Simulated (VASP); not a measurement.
Single-point calculation of Si₈HO₁₆ (part 1 of 3)

Si₈HO₁₆ (defect cell, 50 atoms in the cell), computed with Kohn-Sham DFT of a periodic cell, PBE with D3(BJ), VASP PAW PBE potentials, recommended, no spin polarisation (VASP 6.6.1).

The structure derives from an entry of the Crystallography Open Database.

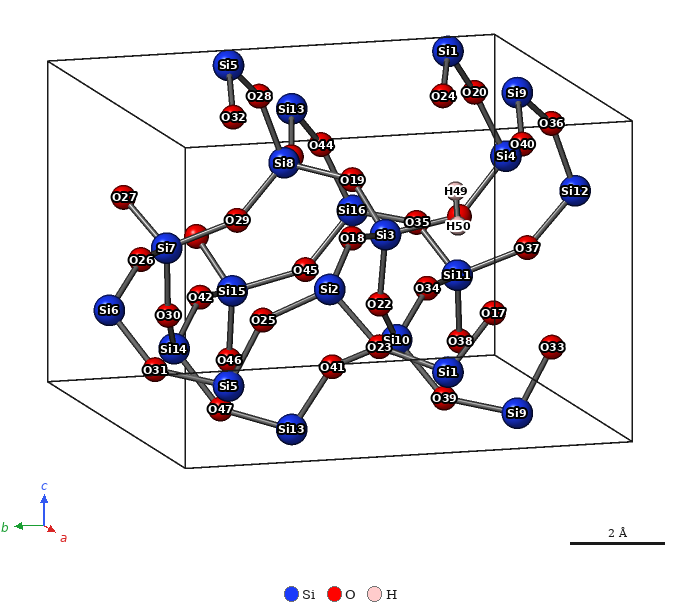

The structure (ball-and-stick view of the cell of the calculation, seen at an oblique angle; atoms are numbered from 1 in the order of the input). An atom can appear more than once, as a periodic image.

## INCAR
```
PREC = Accurate ; ENCUT = 450
EDIFF = 1E-7 ; ISMEAR = 0
SIGMA = 0.02 ; LREAL = False
LASPH = True ; NELM = 80
ALGO = Normal ; ISIF = 2
LWAVE = False ; LCHARG = False
GGA = PE ; IVDW = 12
```

## KPOINTS
```
regular mesh
0
Gamma
  1 1 2
```

## POSCAR
```
Si8HO16
1.0
    9.9640000000      0.0000000000      0.0000000000
    0.0000000000      9.9640000000      0.0000000000
    0.0000000000      0.0000000000      6.9630000000
Si O H
16 32 2
Direct
    0.1506395200      0.1506395200      0.0000000000
    0.0974646900      0.3987570900      0.2640236700
    0.3527322600      0.3527322600      0.5000000000
    0.3987570900      0.0974646900      0.7359763300
    0.1464893500      0.6403929100      0.9962370800
    0.0944306000      0.8908652200      0.2390843400
    0.3422302600      0.8391275300      0.4956481500
    0.4025021700      0.5948549500      0.7580892000
    0.6403929100      0.1464893500      0.0037629200
    0.5948549500      0.4025021700      0.2419108000
    0.8391275300      0.3422302600      0.5043518500
    0.8908652200      0.0944306000      0.7609156600
    0.6561097000      0.6561097000      0.0000000000
    0.5955967400      0.9005644700      0.2558786800
    0.8484063400      0.8484063400      0.5000000000
    0.9005644700      0.5955967400      0.7441213200
    0.1287337500      0.0421453200      0.1696319400
    0.1957050700      0.3798273300      0.4487402100
    0.3929239100      0.4392111100      0.6897039500
    0.3001828800      0.1375242500      0.9119246200
    0.3798273300      0.1957050700      0.5512597900
    0.4392111100      0.3929239100      0.3102960500
    0.1375242500      0.3001828800      0.0880753800
    0.0421453200      0.1287337500      0.8303680600
    0.1080272300      0.5514782000      0.1840836800
    0.1888087100      0.8493861700      0.4195847900
    0.3691822200      0.9440088500      0.6701061500
    0.3041032900      0.6205297500      0.9412935800
    0.3632761600      0.6879190100      0.5755260600
    0.4418169200      0.8667509400      0.3154064800
    0.1183202500      0.7959686700      0.0526693000
    0.0575679600      0.6025790300      0.8076677700
    0.6025790300      0.0575679600      0.1923322300
    0.6879190100      0.3632761600      0.4244739400
    0.8667509400      0.4418169200      0.6845935200
    0.7959686700      0.1183202500      0.9473307000
    0.8493861700      0.1888087100      0.5804152100
    0.9440088500      0.3691822200      0.3298938500
    0.6205297500      0.3041032900      0.0587064200
    0.5514782000      0.1080272300      0.8159163200
    0.6260982400      0.5562391700      0.1791672500
    0.6921367100      0.8720022700      0.4401481500
    0.8841265000      0.9396707800      0.6872777900
    0.8100544500      0.6379962700      0.9285106600
    0.8720022700      0.6921367100      0.5598518500
    0.9396707800      0.8841265000      0.3127222100
    0.6379962700      0.8100544500      0.0714893400
    0.5562391700      0.6260982400      0.8208327500
    0.1201977900      0.1243370300      0.5536929900
    0.1243370300      0.1201977900      0.4463070100
```

Launch command:
```bash
cat potpaw_PBE.64/Si/POTCAR potpaw_PBE.64/O/POTCAR potpaw_PBE.64/H/POTCAR > POTCAR
mpirun -np 1 vasp_std > vasp.out
```

## OSZICAR
```
N       E                     dE             d eps       ncg     rms          rms(c)
DAV:   1     0.168380694083E+04    0.16838E+04   -0.12460E+05   636   0.136E+03
DAV:   2    -0.289787809575E+03   -0.19736E+04   -0.19361E+04   754   0.338E+02
DAV:   3    -0.434158143603E+03   -0.14437E+03   -0.14384E+03   704   0.100E+02
DAV:   4    -0.436751789306E+03   -0.25936E+01   -0.25861E+01   736   0.141E+01
DAV:   5    -0.436815604800E+03   -0.63815E-01   -0.63759E-01   728   0.208E+00    0.576E+01
DAV:   6    -0.385938616697E+03    0.50877E+02   -0.22932E+02   696   0.364E+01    0.267E+01
DAV:   7    -0.385963110372E+03   -0.24494E-01   -0.60138E+00   792   0.564E+00    0.101E+01
DAV:   8    -0.385916506439E+03    0.46604E-01   -0.36426E-01   728   0.199E+00    0.386E+00
DAV:   9    -0.385968589474E+03   -0.52083E-01   -0.17066E-01   712   0.133E+00    0.716E-01
DAV:  10    -0.385978167450E+03   -0.95780E-02   -0.20366E-02   712   0.400E-01    0.224E-01
DAV:  11    -0.385978308111E+03   -0.14066E-03   -0.40621E-03   728   0.179E-01    0.512E-02
DAV:  12    -0.385978333142E+03   -0.25031E-04   -0.16437E-04   736   0.407E-02    0.296E-02
DAV:  13    -0.385978382326E+03   -0.49184E-04   -0.83622E-05   704   0.293E-02    0.129E-02
DAV:  14    -0.385978387626E+03   -0.53002E-05   -0.13467E-05   808   0.172E-02    0.968E-03
DAV:  15    -0.385978387512E+03    0.11408E-06   -0.97289E-06   704   0.119E-02    0.503E-03
DAV:  16    -0.385978387466E+03    0.46151E-07   -0.13633E-06   736   0.571E-03    0.136E-03
DAV:  17    -0.385978387237E+03    0.22947E-06   -0.72686E-07   736   0.400E-03    0.182E-03
DAV:  18    -0.385978387292E+03   -0.55763E-07   -0.25233E-07   520   0.154E-03
   1 F= -.39198106E+03 E0= -.39198106E+03  d E =-.264399E-11
```

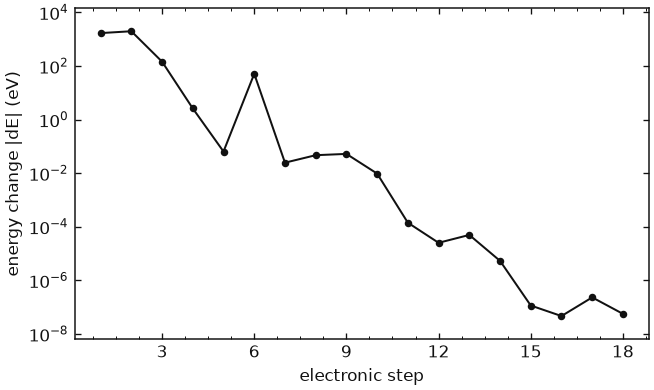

Convergence of the self-consistent field: energy change |dE| against the electronic step. It takes 18 electronic steps. The density is held fixed in the first few steps, and dE rises again when its update begins.

## Parts of OUTCAR
```
PREC = Accurate
   ENCUT = 450
   EDIFF = 1E-7
   ISMEAR = 0
   LREAL = False
   LASPH = True
   NELM = 80
   ISIF = 2
   GGA = PE
   IVDW = 12
 IVDW          = 12
 VDW_S6        =  1.00000000  s6, scaling of the dipole-dipole dispersion
 VDW_S8        =  0.78750002  s8, scaling of the dipole-quadrupole dispersion
 VDW_A1        =  0.42890000  a1, scaling of the critical radii
 VDW_A2        =  4.44070005  a2, offset of the critical radii
 VDW_RADIUS    = 50.20216178  two-body interaction cutoff (in Angstroms)
 VDW_CNRADIUS  = 21.16708996  CN, coordination number cutoff (in Angstroms)

 ion  position               nearest neighbor table
   1  0.151  0.151  0.000-  17 1.62  24 1.62  23 1.62  20 1.62   2 3.13   4 3.13   6 3.13  12 3.13

   2  0.097  0.399  0.264-  23 1.62  38 1.62  25 1.62  18 1.63   3 3.06   5 3.08  11 3.12   1 3.13

   3  0.353  0.353  0.500-  19 1.63  22 1.63  21 1.63  18 1.63   8 3.05  10 3.05   2 3.06   4 3.06

   4  0.399  0.097  0.736-  20 1.62  27 1.62  40 1.62  21 1.63   3 3.06   9 3.08   7 3.12   1 3.13

   5  0.146  0.640  0.996-  31 1.62  25 1.63  32 1.63  28 1.63  16 3.05   6 3.06   8 3.08   2 3.08

   6  0.094  0.891  0.239-  17 1.62  26 1.62  31 1.62  46 1.63   5 3.06  15 3.08   7 3.09   1 3.13

   7  0.342  0.839  0.496-  29 1.62  26 1.62  30 1.62  27 1.62  14 3.09   6 3.09   8 3.10   4 3.12

   8  0.403  0.595  0.758-  29 1.62  48 1.62  19 1.63  28 1.63   3 3.05   5 3.08  13 3.10   7 3.10

   9  0.640  0.146  0.004-  36 1.62  40 1.63  33 1.63  39 1.63  14 3.05  12 3.06  10 3.08   4 3.08

  10  0.595  0.403  0.242-  34 1.62  41 1.62  22 1.63  39 1.63   3 3.05   9 3.08  13 3.10  11 3.10

  11  0.839  0.342  0.504-  34 1.62  37 1.62  35 1.62  38 1.62  16 3.09  12 3.09  10 3.10   2 3.12

  12  0.891  0.094  0.761-  24 1.62  37 1.62  36 1.62  43 1.63   9 3.06  15 3.08  11 3.09   1 3.13

  13  0.656  0.656  0.000-  44 1.62  47 1.62  41 1.62  48 1.62  14 3.08  16 3.08   8 3.10  10 3.10

  14  0.596  0.901  0.256-  30 1.62  47 1.62  33 1.63  42 1.63   9 3.05  13 3.08  15 3.08   7 3.09

  15  0.848  0.848  0.500-  42 1.63  45 1.63  43 1.63  46 1.63   6 3.08  12 3.08  14 3.08  16 3.08

  16  0.901  0.596  0.744-  35 1.62  44 1.62  32 1.63  45 1.63   5 3.05  13 3.08  15 3.08  11 3.09

  17  0.129  0.042  0.170-   1 1.62   6 1.62
  18  0.196  0.380  0.449-   2 1.63   3 1.63
  19  0.393  0.439  0.690-   8 1.63   3 1.63
  20  0.300  0.138  0.912-   1 1.62   4 1.62
  21  0.380  0.196  0.551-   4 1.63   3 1.63
  22  0.439  0.393  0.310-  10 1.63   3 1.63
  23  0.138  0.300  0.088-   1 1.62   2 1.62
  24  0.042  0.129  0.830-   1 1.62  12 1.62
  25  0.108  0.551  0.184-   2 1.62   5 1.63
  26  0.189  0.849  0.420-   7 1.62   6 1.62
  27  0.369  0.944  0.670-   4 1.62   7 1.62
  28  0.304  0.621  0.941-   5 1.63   8 1.63
  29  0.363  0.688  0.576-   7 1.62   8 1.62
  30  0.442  0.867  0.315-  14 1.62   7 1.62
  31  0.118  0.796  0.053-   6 1.62   5 1.62
  32  0.058  0.603  0.808-  16 1.63   5 1.63
  33  0.603  0.058  0.192-  14 1.63   9 1.63
  34  0.688  0.363  0.424-  11 1.62  10 1.62
  35  0.867  0.442  0.685-  16 1.62  11 1.62
  36  0.796  0.118  0.947-  12 1.62   9 1.62
  37  0.849  0.189  0.580-  11 1.62  12 1.62
  38  0.944  0.369  0.330-   2 1.62  11 1.62
  39  0.621  0.304  0.059-   9 1.63  10 1.63
  40  0.551  0.108  0.816-   4 1.62   9 1.63
  41  0.626  0.556  0.179-  10 1.62  13 1.62
  42  0.692  0.872  0.440-  14 1.63  15 1.63
  43  0.884  0.940  0.687-  12 1.63  15 1.63
  44  0.810  0.638  0.929-  13 1.62  16 1.62
  45  0.872  0.692  0.560-  16 1.63  15 1.63
  46  0.940  0.884  0.313-   6 1.63  15 1.63
  47  0.638  0.810  0.071-  13 1.62  14 1.62
  48  0.556  0.626  0.821-   8 1.62  13 1.62
  49  0.120  0.124  0.554-  50 0.75
  50  0.124  0.120  0.446-  49 0.75

  LATTYP: Found a simple tetragonal cell.
 ALAT       =     9.9640000000
 C/A-ratio  =     0.6988157367

  Lattice vectors:

 A1 = (   9.9640000000,   0.0000000000,   0.0000000000)
 A2 = (   0.0000000000,   9.9640000000,   0.0000000000)
 A3 = (   0.0000000000,   0.0000000000,   6.9630000000)

Analysis of symmetry for initial positions (statically):
=====================================================================
 Subroutine PRICEL returns:
 Original cell was already a primitive cell.

 Routine SETGRP: Setting up the symmetry group for a
 simple tetragonal supercell.

 Subroutine GETGRP returns: Found  2 space group operations
 (whereof  2 operations were pure point group operations)
 out of a pool of 16 trial point group operations.

The static configuration has the point symmetry C_2 .

Analysis of symmetry for dynamics (positions and initial velocities):
=====================================================================
 Subroutine PRICEL returns:
 Original cell was already a primitive cell.

 Routine SETGRP: Setting up the symmetry group for a
 simple tetragonal supercell.

 Subroutine GETGRP returns: Found  2 space group operations
 (whereof  2 operations were pure point group operations)
 out of a pool of 16 trial point group operations.

The dynamic configuration has the point symmetry C_2 .

 Subroutine INISYM returns: Found  2 space group operations
 (whereof  2 operations are pure point group operations),
 and found     1 'primitive' translations

----------------------------------------------------------------------------------------

                                     Primitive cell

  volume of cell :     691.2957

  direct lattice vectors                    reciprocal lattice vectors
     9.964000000  0.000000000  0.000000000     0.100361301  0.000000000  0.000000000
     0.000000000  9.964000000  0.000000000     0.000000000  0.100361301  0.000000000
     0.000000000  0.000000000  6.963000000     0.000000000  0.000000000  0.143616257

  length of vectors
     9.964000000  9.964000000  6.963000000     0.100361301  0.100361301  0.143616257

  position of ions in fractional coordinates (direct lattice)
     0.150639520  0.150639520  0.000000000
     0.097464690  0.398757090  0.264023670
     0.352732260  0.352732260  0.500000000
     0.398757090  0.097464690  0.735976330
     0.146489350  0.640392910  0.996237080
     0.094430600  0.890865220  0.239084340
     0.342230260  0.839127530  0.495648150
     0.402502170  0.594854950  0.758089200
     0.640392910  0.146489350  0.003762920
     0.594854950  0.402502170  0.241910800
     0.839127530  0.342230260  0.504351850
     0.890865220  0.094430600  0.760915660
     0.656109700  0.656109700  0.000000000
     0.595596740  0.900564470  0.255878680
     0.848406340  0.848406340  0.500000000
     0.900564470  0.595596740  0.744121320
     0.128733750  0.042145320  0.169631940
     0.195705070  0.379827330  0.448740210
     0.392923910  0.439211110  0.689703950
     0.300182880  0.137524250  0.911924620
     0.379827330  0.195705070  0.551259790
     0.439211110  0.392923910  0.310296050
     0.137524250  0.300182880  0.088075380
     0.042145320  0.128733750  0.830368060
     0.108027230  0.551478200  0.184083680
     0.188808710  0.849386170  0.419584790
     0.369182220  0.944008850  0.670106150
     0.304103290  0.620529750  0.941293580
     0.363276160  0.687919010  0.575526060
     0.441816920  0.866750940  0.315406480
     0.118320250  0.795968670  0.052669300
     0.057567960  0.602579030  0.807667770
     0.602579030  0.057567960  0.192332230
     0.687919010  0.363276160  0.424473940
     0.866750940  0.441816920  0.684593520
     0.795968670  0.118320250  0.947330700
     0.849386170  0.188808710  0.580415210
     0.944008850  0.369182220  0.329893850
     0.620529750  0.304103290  0.058706420
     0.551478200  0.108027230  0.815916320
     0.626098240  0.556239170  0.179167250
     0.692136710  0.872002270  0.440148150
     0.884126500  0.939670780  0.687277790
     0.810054450  0.637996270  0.928510660
     0.872002270  0.692136710  0.559851850
     0.939670780  0.884126500  0.312722210
     0.637996270  0.810054450  0.071489340
     0.556239170  0.626098240  0.820832750
     0.120197790  0.124337030  0.553692990
     0.124337030  0.120197790  0.446307010
```

Timing: the PBE+D3(BJ) single point behind this (50 atoms in its input) took 12 min of wall time on one MPI rank of Intel Xeon Platinum 8175M (Skylake/Cascade Lake). The host was shared, so the time is rough.
